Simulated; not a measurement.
## Ca3GeO, mode at q = (-0.5, -0.5, -0.5) of 40.3i cm⁻¹, pattern of space group no. 140: energy from the parent against largest atomic shift, fitted and tested on a withheld row

System: Ca3GeO, mode at q = (-0.5, -0.5, -0.5) of 40.3i cm⁻¹, pattern of space group no. 140, 6 Ca, 2 Ge and 2 O in the cell. Cell as run: a = 6.604, b = 6.604, c = 6.604 Å, angles 90.0, 60.0, 60.0°, 10 atoms. From the study “Ca3GeO (Pm-3m): a soft mode frozen in”.

Method: DFT PBEsol, scalar-relativistic, plane waves, PAW; PAW set soft_1. Settings shared by all rows: cutoff 420 eV, 8×8×8 k-mesh, Methfessel-Paxton occupations, smearing width 0.2 eV. Of the 4 patterns followed to their end from this parent, this one ends 0.105 meV/atom above the lowest, R-3c. Another end point lies within 1 meV/atom; how such a difference moves with mesh and cutoff was not tested. Each path keeps the symmetry of its pattern, so a lower phase may lie along a pattern not tried.

Results; the value marked ? is withheld:

| largest atomic shift (Å) | energy from the parent (meV/atom) |
| --- | --- |
| 0 | 0.000 |
| 0.04 | ? |
| 0.08 | -0.281 |
| 0.14 | -0.747 |
| 0.22 | -1.232 |
| 0.32 | -0.201 |
| 0.45 | 8.259 |

What energy from the parent should the row at largest atomic shift = 0.04 Å hold? Fit a suitable law to the other rows.

**Law.** Measured from the parent, where it is zero, the energy is expanded in even powers of the amplitude, as for a mode whose two signs are alike. In symbols, E = c2 u² + c4 u⁴ + c6 u⁶, with energy from the parent in meV/atom.

**Fit.** Least squares on 5 rows gives c2 = -46.7673, c4 = 442.848 and c6 = -51.8004.

| largest atomic shift (Å) | computed | fit | computed − fit |
| --- | --- | --- | --- |
| 0.08 | -0.281 | -0.2812 | 0.0002 |
| 0.14 | -0.747 | -0.7469 | -0.0001 |
| 0.22 | -1.232 | -1.2320 | 0.0000 |
| 0.32 | -0.201 | -0.2010 | 0.0000 |
| 0.45 | 8.259 | 8.2590 | 0.0000 |

The quadratic term is negative, so the parent is unstable along this mode; the fit's minimum lies at u = 0.231 Å, 1.24 meV/atom down.

**Prediction.** At largest atomic shift = 0.04 Å the law predicts -0.0737 meV/atom. The computed value is -0.074 meV/atom, within one unit of its last digit of the prediction. The row lies between zero, where the law vanishes, and the first fitted row, so this is an interpolation. The miss is of the size of the rounding of the printed values.

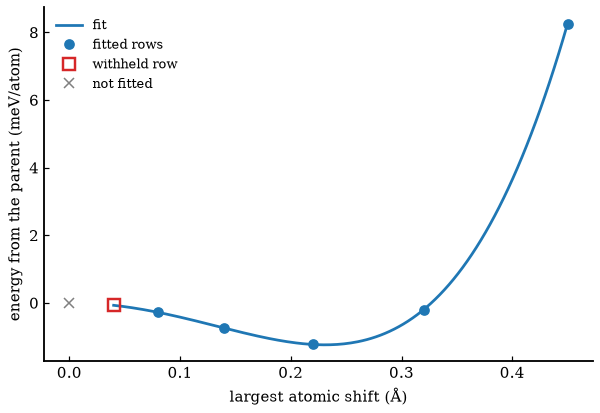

The rows, the fitted law and the withheld row.

Wall times in the study that this comes from, which may hold more runs than are used here (PBEsol, Ca3GeO, cutoff 420 eV), all on 4 threads of Intel Xeon Platinum 8488C (Sapphire Rapids), shared host:

| run | atoms | k-mesh | q-mesh | runs | wall time |
| --- | --- | --- | --- | --- | --- |
| SCF | 5 | 4×4×4 | – | 1 | 0.79 s |
| cell relaxation | 5 | 8×8×8 | – | 2 | 3.1 to 7.9 s each |
| DFPT phonons | 5 | 8×8×8 | – | 1 | 33 s |
| DFPT phonons | 5 | 8×8×8 | 4×4×4 | 3 | 12 to 13 min each |
| SCF | 5 | 8×8×8 | – | 2 | 1.6 s each |
| SCF | 10 | 8×8×8 | – | 7 | 5.1 to 11 s each |

[Hosts, paths, dates, database ids (printed as entryN), source tags and the programs' standing remarks are cut or masked in the printed files.]
